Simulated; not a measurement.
# V_Cl in SrCl2 (Fm-3m), charge −1

One charge state (−1) of a vacancy in SrCl2 (Fm-3m), run in a cell of 54 host atoms with 1 Cl taken out.

Main program and level: unnamed code; plane-wave PAW DFT, PBEsol; relaxation and single points of a defect supercell at fixed charge in a uniform background.

### Step 1. Starting point

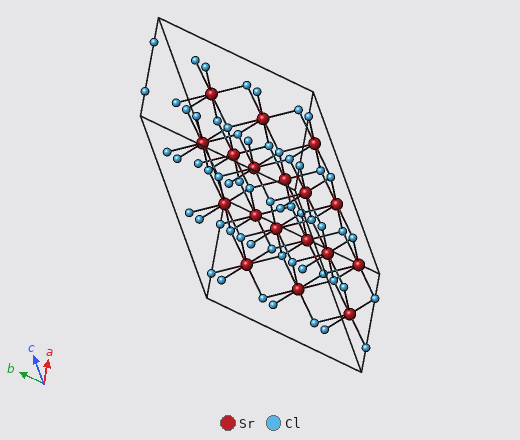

The cell as given, from a free direction (strontium red, chlorine blue). Bonds to atoms that aren't drawn are left out. Some periodic images of atoms are drawn too.

The cell holds 53 atoms: 18 Sr and 35 Cl. Cell: a = 9.769 Å, b = 14.653 Å, c = 14.653 Å, α = 60.0°, β = 60.0°, γ = 60.0°. It derives from SrCl2 (space group Fm-3m). Nearest the centre at fractional (0.625, 0.417, 0.417): Sr42 at 2.99 Å, Sr13 at 2.99 Å, Sr48 at 2.99 Å, Sr40 at 2.99 Å, Cl38 at 3.45 Å, Cl5 at 3.45 Å, Cl11 at 3.45 Å, Cl32 at 3.45 Å. The cell carries charge −1.

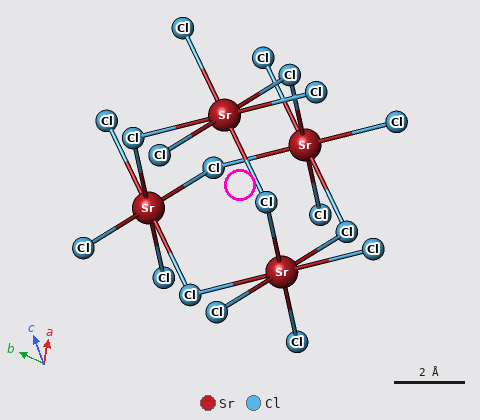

The atoms within 5 Å of the centre. A ring marks the centre wherever it is empty.

The host's dielectric constants go in as inputs: 3.02 for the electrons alone, 7.80 with the ions, from a response run on this crystal (DFPT, PBEsol) at that run's own cell.

The cell's shortest repeat is 9.8 Å.

### Step 2. Geometry, PBEsol

Each atom starts 0.05 Å or so off its site in a random direction: a symmetric start keeps its symmetry, and would miss off-centre moves and Jahn–Teller distortions. Forces are taken at one point at (¼, ¼, ¼). The cell holds 1 electron more than the neutral one, with a uniform background that keeps it neutral on the whole.

Input file qm1.relax/input.yaml:

```yaml
crystal:
  lattice:
    - [0.0, 6.90765922, 6.90765922]
    - [10.36148883, 0.0, 10.36148883]
    - [10.36148883, 10.36148883, 0.0]
  atoms:
    - { symbol: Sr, position: [0.0, 0.0, 0.0] }
    - { symbol: Cl, position: [0.375, 0.25, 0.25] }
    - { symbol: Cl, position: [0.125, 0.08333333, 0.08333333] }
    - { symbol: Sr, position: [0.0, 0.0, 0.33333333] }
    - { symbol: Cl, position: [0.375, 0.25, 0.58333333] }
    - { symbol: Cl, position: [0.125, 0.08333333, 0.41666667] }
    - { symbol: Sr, position: [0.0, 0.0, 0.66666667] }
    - { symbol: Cl, position: [0.375, 0.25, 0.91666667] }
    - { symbol: Cl, position: [0.125, 0.08333333, 0.75] }
    - { symbol: Sr, position: [0.0, 0.33333333, 0.0] }
    - { symbol: Cl, position: [0.375, 0.58333333, 0.25] }
    - { symbol: Cl, position: [0.125, 0.41666667, 0.08333333] }
    - { symbol: Sr, position: [0.0, 0.33333333, 0.33333333] }
    - { symbol: Cl, position: [0.375, 0.58333333, 0.58333333] }
    - { symbol: Cl, position: [0.125, 0.41666667, 0.41666667] }
    - { symbol: Sr, position: [0.0, 0.33333333, 0.66666667] }
    - { symbol: Cl, position: [0.375, 0.58333333, 0.91666667] }
    - { symbol: Cl, position: [0.125, 0.41666667, 0.75] }
    - { symbol: Sr, position: [0.0, 0.66666667, 0.0] }
    - { symbol: Cl, position: [0.375, 0.91666667, 0.25] }
    - { symbol: Cl, position: [0.125, 0.75, 0.08333333] }
    - { symbol: Sr, position: [0.0, 0.66666667, 0.33333333] }
    - { symbol: Cl, position: [0.375, 0.91666667, 0.58333333] }
    - { symbol: Cl, position: [0.125, 0.75, 0.41666667] }
    - { symbol: Sr, position: [0.0, 0.66666667, 0.66666667] }
    - { symbol: Cl, position: [0.375, 0.91666667, 0.91666667] }
    - { symbol: Cl, position: [0.125, 0.75, 0.75] }
    - { symbol: Sr, position: [0.5, 0.0, 0.0] }
    - { symbol: Cl, position: [0.875, 0.25, 0.25] }
    - { symbol: Cl, position: [0.625, 0.08333333, 0.08333333] }
    - { symbol: Sr, position: [0.5, 0.0, 0.33333333] }
    - { symbol: Cl, position: [0.875, 0.25, 0.58333333] }
    - { symbol: Cl, position: [0.625, 0.08333333, 0.41666667] }
    - { symbol: Sr, position: [0.5, 0.0, 0.66666667] }
    - { symbol: Cl, position: [0.875, 0.25, 0.91666667] }
    - { symbol: Cl, position: [0.625, 0.08333333, 0.75] }
    - { symbol: Sr, position: [0.5, 0.33333333, 0.0] }
    - { symbol: Cl, position: [0.875, 0.58333333, 0.25] }
    - { symbol: Cl, position: [0.625, 0.41666667, 0.08333333] }
    - { symbol: Sr, position: [0.5, 0.33333333, 0.33333333] }
    - { symbol: Cl, position: [0.875, 0.58333333, 0.58333333] }
    - { symbol: Sr, position: [0.5, 0.33333333, 0.66666667] }
    - { symbol: Cl, position: [0.875, 0.58333333, 0.91666667] }
    - { symbol: Cl, position: [0.625, 0.41666667, 0.75] }
    - { symbol: Sr, position: [0.5, 0.66666667, 0.0] }
    - { symbol: Cl, position: [0.875, 0.91666667, 0.25] }
    - { symbol: Cl, position: [0.625, 0.75, 0.08333333] }
    - { symbol: Sr, position: [0.5, 0.66666667, 0.33333333] }
    - { symbol: Cl, position: [0.875, 0.91666667, 0.58333333] }
    - { symbol: Cl, position: [0.625, 0.75, 0.41666667] }
    - { symbol: Sr, position: [0.5, 0.66666667, 0.66666667] }
    - { symbol: Cl, position: [0.875, 0.91666667, 0.91666667] }
    - { symbol: Cl, position: [0.625, 0.75, 0.75] }
  host:
    repeats: [2, 3, 3]
    atoms:
      - { symbol: Sr, position: [0.0, 0.0, 0.0] }
      - { symbol: Cl, position: [0.75, 0.75, 0.75] }
      - { symbol: Cl, position: [0.25, 0.25, 0.25] }
total_charge: -1
basis:
  ecutwfc: 420
  xc_grid: 2
hamiltonian:
  xc: pbesol
kpoints:
  mp_grid: { grid: [1, 1, 1], shift: [0.25, 0.25, 0.25] }
scf:
  occupations: { method: fixed }
  max_iter: 80
output:
  forces: true
  charged_corrections:
    epsilon: 3.02
    static_epsilon: 7.8
    defect_position: [0.625, 0.416667, 0.416667]
relax:
  f_tol: 0.02
  max_steps: 80
  random_displacement: { amplitude: 0.05, seed: 419 }
checkpoint:
  write: "../qm1.relax.run"
  compress: false
  write_wavefunctions: true
  write_every: 100000
```

On the command line:

```
> dft run input.yaml --threads 4 --pin off --max-ram 7536MiB --backend cpu --events-out ev --progress --plain --runs-dir out
```

Numbers of over 12 decimals in the logs are rounded to 6 here.

Log:

```text
[... repeated set-up lines and file paths are left out, and long positions are rounded to six places ...]
Engine: dft, aarch64-unknown-linux-gnu
Pseudopotentials: kind: paw
Pseudopotential: Sr, paw, valence charge 10, recommended cutoff 420 eV (normal), Sr.paw
Pseudopotential: Cl, paw, valence charge 7, recommended cutoff 420 eV (normal), Cl.paw
Functional definition: PBEsol
  exchange = pbesol_x
  correlation = pbesol_c
Crystal: 53 atoms, lattice volume = 1483.219 Å³
Basis set: ecut = 420 eV, 29085 PW (Γ), exchange–correlation on 144×200×200 points (8 copies of the dense FFT grid, shifted against one another)
Bands: 266, of which v1, the nominal top of the filled ones, is band 213 counted from 1 (212 counted from 0)
Symmetry: 1 space group operations
k-points: 1
Non-local potential: Sr, projectors of the file, l = 0: 3, l = 1: 2, l = 2: 2
Non-local potential: Cl, projectors of the file, l = 0: 2, l = 1: 2, l = 2: 2
PAW form: soft (Blöchl's): semilocal exchange-correlation on the pseudo side does not see the compensation charge
PAW frozen core: Sr, regenerated for the run's functional, and the local potential with it (the file was generated under x = pbe(κ = 0.804, μ = 0.219515), c = pbe(β = 0.066725))
PAW frozen core: Cl, regenerated for the run's functional, and the local potential with it (the file was generated under x = pbe(κ = 0.804, μ = 0.219515), c = pbe(β = 0.066725))
PAW one-centre angular grid: Sr, 110 points (default); XC on 64 Gauss nodes
PAW one-centre angular grid: Cl, 110 points (default); XC on 64 Gauss nodes
Initial density: superposition of atomic densities (neutral atoms scaled as one to the charged cell's electrons: chi_scale 0, normalization atom), corrected by the library's trained network
Initial wavefunctions: pseudopotential atomic-orbital guess
Functional: x = pbesol(κ = 0.804, μ = 0.123457), c = pbesol(β = 0.046)
SCF iter   1: F=—  HF=-100112.723730 eV  |F-HF|=—  |Δ(HF+E_count)|=         —  Δρ=8.03e-3  dr2=5.83e0  ethr=1.77e-3  ⟨swp⟩=8.0  Hψ=1143  notcnv=0  defer=50
preconditioner: auto → Resta (q_TF=auto, 2.216 Å⁻¹)  ε∞=2.8  [insulator: Δε(μ)=1.754 eV  Ē_g=14.083 eV  n_scr=280 (ndim 8)  ℏωp=19.0 eV  f_vac=0.085  ε∞_Penn≈2.8]
SCF iter   2: F=—  HF=-100111.422894 eV  |F-HF|=—  |Δ(HF+E_count)|=    1.30e0  Δρ=3.98e-3  dr2=1.29e0  ethr=1.37e-3  ⟨swp⟩=6.0  Hψ=471  notcnv=0  defer=50
SCF iter   3: F=—  HF=-100111.118930 eV  |F-HF|=—  |Δ(HF+E_count)|=   3.04e-1  Δρ=1.25e-3  dr2=8.74e-2  ethr=3.03e-4  ⟨swp⟩=5.0  Hψ=461  notcnv=0  defer=51
SCF iter   4: F=—  HF=-100111.120227 eV  |F-HF|=—  |Δ(HF+E_count)|=   1.30e-3  Δρ=6.04e-4  dr2=2.23e-2  ethr=2.05e-5  ⟨swp⟩=6.0  Hψ=444  notcnv=0  defer=51
SCF iter   5: F=—  HF=-100111.121084 eV  |F-HF|=—  |Δ(HF+E_count)|=   8.58e-4  Δρ=2.41e-4  dr2=2.20e-3  ethr=5.24e-6  ⟨swp⟩=4.0  Hψ=264  notcnv=0  defer=51
SCF iter   6: F=—  HF=-100111.122382 eV  |F-HF|=—  |Δ(HF+E_count)|=   1.30e-3  Δρ=9.45e-5  dr2=5.30e-4  ethr=5.15e-7  ⟨swp⟩=3.0  Hψ=375  notcnv=0  defer=51
SCF iter   7: F=—  HF=-100111.122638 eV  |F-HF|=—  |Δ(HF+E_count)|=   2.57e-4  Δρ=2.66e-5  dr2=2.76e-5  ethr=1.25e-7  ⟨swp⟩=3.0  Hψ=378  notcnv=0  defer=51
SCF iter   8: F=-100111.122672 eV  HF=-100111.122671 eV  |F-HF|=9.07e-7  |Δ(HF+E_count)|=   3.31e-5  Δρ=6.54e-6  dr2=1.54e-6  ethr=2.35e-9  ⟨swp⟩=8.0  Hψ=895  notcnv=0
SCF 1 converged in 8 iterations: F = -100111.122672 eV  dr2 = 1.54e-6
  greatest PAW one-centre occupation: 0.987 electrons in one spin orbital (limit 2), on the Sr atom at site 39 (counted from 0), in its partial waves of l = 0
relax step   1: F+E_penalty+E_count = -100111.12267241 eV  Δ(F+E_penalty+E_count) = +0.000e0 eV  max|allowed force component| = 4.411e-1 eV/Å  Δτ_max = 0.0000 Å  (8 SCF iters, dr2 threshold 1.00e-5 eV, accepted)
[... the SCF cycles and remarks between the steps are left out from here to the last step ...]
relax step   2: F+E_penalty+E_count = -100111.51275734 eV  Δ(F+E_penalty+E_count) = -3.901e-1 eV  max|allowed force component| = 1.942e-1 eV/Å  Δτ_max = 0.1943 Å  (6 SCF iters, dr2 threshold 1.22e-5 eV, accepted)
relax step   3: F+E_penalty+E_count = -100111.54696488 eV  Δ(F+E_penalty+E_count) = -3.421e-2 eV  max|allowed force component| = 1.062e-1 eV/Å  Δτ_max = 0.1491 Å  (6 SCF iters, dr2 threshold 2.36e-6 eV, accepted)
relax step   4: F+E_penalty+E_count = -100111.56791199 eV  Δ(F+E_penalty+E_count) = -2.095e-2 eV  max|allowed force component| = 1.377e-2 eV/Å  Δτ_max = 0.0761 Å  (6 SCF iters, dr2 threshold 2.18e-6 eV, accepted)
iter 1 solved again at ethr=6.17e-11 eV; its pass at ethr=3.10e-3 eV (dr2=2.63e-7 eV) is discarded
SCF iter   1: F=—  HF=-100111.567890 eV  |F-HF|=—  |Δ(HF+E_count)|=         —  Δρ=2.96e-6  dr2=2.63e-7  ethr=6.17e-11  ⟨swp⟩=1.0  Hψ=647  notcnv=0  defer=50
SCF iter   2: F=-100111.567912 eV  HF=-100111.567912 eV  |F-HF|=1.61e-7  |Δ(HF+E_count)|=   2.18e-5  Δρ=1.62e-6  dr2=9.56e-8  ethr=2.35e-11  ⟨swp⟩=3.0  Hψ=902  notcnv=0
SCF 5 converged in 2 iterations: F = -100111.567912 eV  dr2 = 9.56e-8
relax step   5: F+E_penalty+E_count = -100111.56791207 eV  Δ(F+E_penalty+E_count) = -7.570e-8 eV  max|allowed force component| = 1.375e-2 eV/Å  Δτ_max = 0.0000 Å  (2 SCF iters, accepted)
NSCF: frozen V_eff on 1 k-points
the band table was solved once a step of the walk had ended and its energy, with any forces and stress, was formed, with the checks that follow a solve (1397 applications of the Hamiltonian). They found nothing against the state; [...]
SCF converged after 2 iterations
Free energy (F): -100111.567912 eV
Harris-Foulkes:  -100111.567912 eV  (|F-HF|=1.61e-7)
Internal energy: -100111.567912 eV  (E = F + TS)
E sigma→0 (E₀):  -100111.567912 eV
Fermi energy:    7.583984 eV
--- Per-component energies (eV) ---
  E_band       = -2597.590675
  E_kinetic    = 10069.268439
  E_local      = -21048.823311  (includes V_loc(G=0)·N_el)
  E_nonlocal   = 4674.415562
  E_hartree    = 5776.736169
  E_xc         = -6824.059735
  E_vxc        = -7188.394153  (∫ρ·V_xc dr)
  E_paw        = -70065.897316  (= ΣΔE_a)
  E_vpaw       = -657.533088  (= ΣTr[D̂ρ^β])
  E_aug_tail   = 0.003278  (compensation charges beyond the density's cutoff)
  E_ewald      = -22698.374375
  E_core_change = 5.163377  (= ΣΔE_core)
  E_smearing   = -0.000000  (= −TS)
  E_closure    = -0.000000  (closes the sum)
  E_deformation_potential = -11.725402  (in the stress; not in F)
  Σ components = -100111.567912   (vs F -100111.567912, Δ=0.00e0)
--- Forces (eV/Å), atoms counted from 1 ---
  atom   1  Sr    -0.00890886     0.00219495     0.00172476
  atom   2  Cl    -0.01139043     0.00200938     0.00293406
  [... 2 atoms left out ...]
  atom   5  Cl     0.00456200    -0.00203571    -0.00903375
  [... 5 atoms left out ...]
  atom  11  Cl     0.00031962    -0.00751019    -0.00146694
  [... 1 atom left out ...]
  atom  13  Sr    -0.00231951     0.00367835     0.00472770
  atom  14  Cl    -0.00068381     0.00315593    -0.00271416
  [... 14 atoms left out ...]
  atom  29  Cl    -0.01375379     0.00314716     0.00577572
  [... 2 atoms left out ...]
  atom  32  Cl     0.00488867     0.00839783     0.00148010
  [... 5 atoms left out ...]
  atom  38  Cl    -0.00004963     0.00299829     0.00696035
  [... 1 atom left out ...]
  atom  40  Sr    -0.00200014    -0.01154763    -0.00662901
  [... 1 atom left out ...]
  atom  42  Sr     0.00734553    -0.00241060     0.00696104
  [... 5 atoms left out ...]
  atom  48  Sr     0.00741971     0.00287978    -0.00794053
  [... 5 atoms left out ...]
  max |Σ_I F_I| component: 3.31e-5 eV/Å
--- Charged-cell corrections in eV (Makov–Payne, q = -1.000 e, ε = 7.800) ---
  F (periodic)     = -100111.567912  (uncorrected; the corrections below are reported, never added to it)
  E_corr1          = +0.226979  (monopole, q²α_M/2εL)
  F Makov-Payne    = -100111.340933  (F + E_corr1; no measured alignment; for a localised charge, not one spread in a band: unchecked)
  no potential alignment in this run, which stands beside a crystal: run the host's input off dft write-host-input, and read the two finished runs by dft place-levels (neither reads a slab, a wire or a sheet, whose cell leaves a vacuum)
--- Band table (eV) ---
  k-point 0: bands = ["-29.5605", "-29.5441", "-29.5417", "-29.5402", [... 258 left out ...] "10.4741", "10.4923", "10.5257", "10.5475"]
--- Relaxed structure (5 steps of the walk, 5 accepted, 0 SCFs on fresh bases) ---
  F+E_penalty+E_count = -100111.56791207 eV   max|allowed force component| = 1.375e-2 eV/Å
  atoms:
    - { symbol: Sr, position: [5.362448891756496e-6, 0.000164, -0.000354] }
    - { symbol: Cl, position: [0.372681, 0.251305, 0.250789] }
    [... 2 atoms left out ...]
    - { symbol: Cl, position: [0.371277, 0.247015, 0.585362] }
    [... 5 atoms left out ...]
    - { symbol: Cl, position: [0.371367, 0.585841, 0.246514] }
    [... 1 atom left out ...]
    - { symbol: Sr, position: [-0.022803, 0.338945, 0.338446] }
    - { symbol: Cl, position: [0.371101, 0.586444, 0.585655] }
    [... 14 atoms left out ...]
    - { symbol: Cl, position: [0.880286, 0.247643, 0.247094] }
    [... 2 atoms left out ...]
    - { symbol: Cl, position: [0.879452, 0.247471, 0.585626] }
    [... 5 atoms left out ...]
    - { symbol: Cl, position: [0.879580, 0.586185, 0.246875] }
    [... 1 atom left out ...]
    - { symbol: Sr, position: [0.507489, 0.338548, 0.338161] }
    [... 1 atom left out ...]
    - { symbol: Sr, position: [0.510084, 0.339313, 0.647364] }
    [... 5 atoms left out ...]
    - { symbol: Sr, position: [0.510282, 0.648123, 0.338640] }
    [... 5 atoms left out ...]
```

Elapsed: 86 s, on 4 threads of Arm Neoverse V1, shared host; peak memory 2.4 GiB.

The steps of the relaxation:

```
step  energy less that of the first step (eV)  largest force component (eV/Å)
   1                                   0.0000                          0.4411
   2                                  -0.3901                          0.1942
   3                                  -0.4243                          0.1062
   4                                  -0.4452                          0.0138
   5                                  -0.4452                          0.0138
```

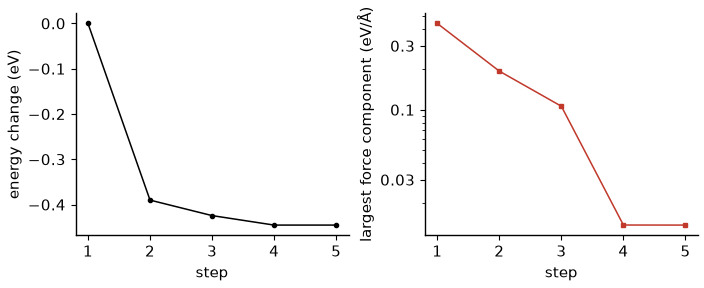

Energy and largest force along the relaxation.

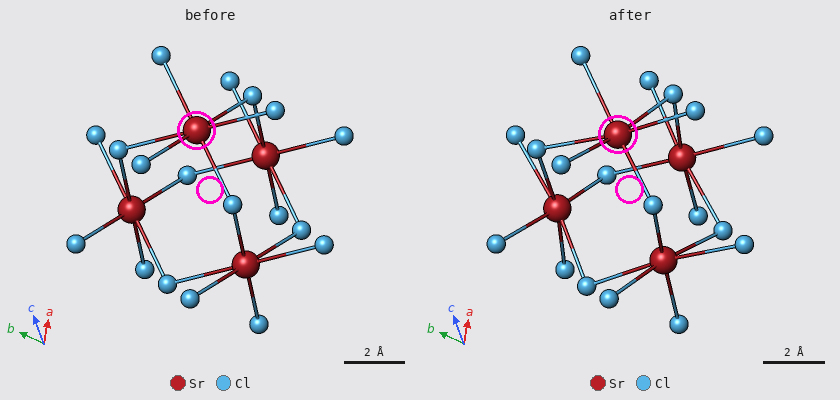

Before and after: the atoms that start within 5 Å of the centre. Sr42, which moves most, is ringed if it is among them. A ring with no atom in it marks the empty centre.

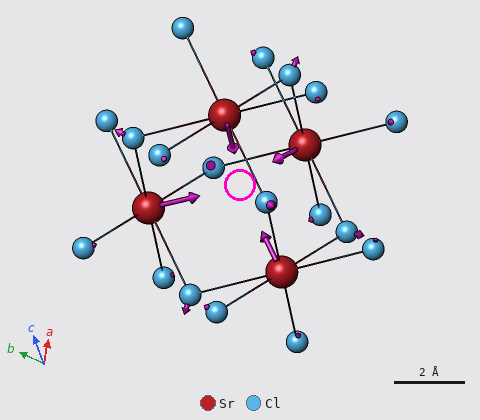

Displacements in the relaxation from the typed sites near the centre, exaggerated, the mean shift taken out; the longest in the cell stands for 0.23 Å. A ring marks the centre wherever it is empty.

The atoms that moved most (Å, from the sites as typed, ahead of the random displacement, the mean shift of all atoms taken out):

```
atom      dx      dy      dz  length
Sr42  -0.136  -0.128   0.129   0.226
Sr48  -0.135   0.129  -0.124   0.224
Sr13   0.114  -0.102  -0.102   0.184
Sr40   0.107   0.104   0.103   0.181
 Cl5  -0.007  -0.002  -0.060   0.060
Cl11  -0.008  -0.059  -0.002   0.059
Cl14   0.059   0.000   0.002   0.059
Cl38   0.000   0.002   0.058   0.058
```

The largest force component ends at 0.0138 eV/Å, within the tolerance of 0.02 eV/Å. The energy fell by 0.45 eV, counted from the randomly displaced start.

The atoms nearest to the centre after the run:

```
atom  distance (Å)
Sr42         2.760
Sr48         2.769
Sr13         2.809
Sr40         2.811
Cl32         3.508
Cl29         3.508
Cl14         3.510
 Cl5         3.510
Cl38         3.515
Cl11         3.515
```

[end of part 1 of 2]

[Logs are printed without paths, hosts, clocks, repeated set-up lines and the standing remarks that a program may print on its own settings, such as how far it seeks lower states.]

[Hosts, paths, dates, database ids (printed as entryN), source tags and the programs' standing remarks are cut or masked in the printed files.]

[A defect's name tells the site on which it was built; relaxed atoms can leave that site.]

[For some hosts the program warned that the k-mesh of the response run may be too coarse for force constants and the static dielectric constant; such warnings are not shown here.]
